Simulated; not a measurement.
# Au: Eliashberg function

Gold (Au) in the cubic space group Fm3̄m, a = 4.154 Å. Computed with PBE: phonons by linear response on 4 × 4 × 4 wavevectors.

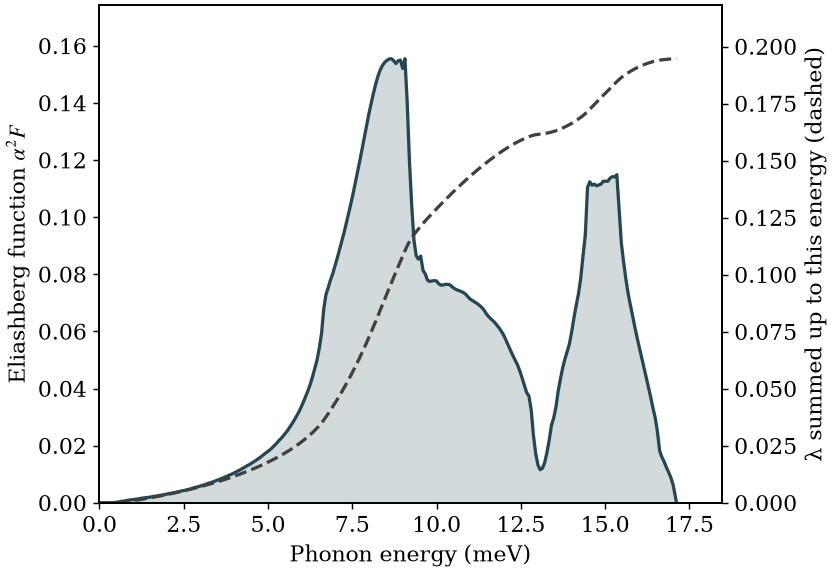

α²F counts the phonons at each energy, weighted by how strongly they scatter electrons at the Fermi level; λ is twice the integral of α²F(ω)/ω. The dashed line ends at λ = 0.19. Half of it comes from phonons under 8.7 meV. The logarithmic mean of the phonon energies, weighted by the coupling, is 8.4 meV.

Spin–orbit coupling is left out; with Au in the crystal it can change these values noticeably.

Cost of the run (DFPT phonons and electron-phonon coupling, PBE, Au, 1 atom, k-mesh 16×16×16, cutoff 1034 eV, q-mesh 4×4×4): 4.8 min of wall time on 4 threads of Arm Neoverse V2, shared host.
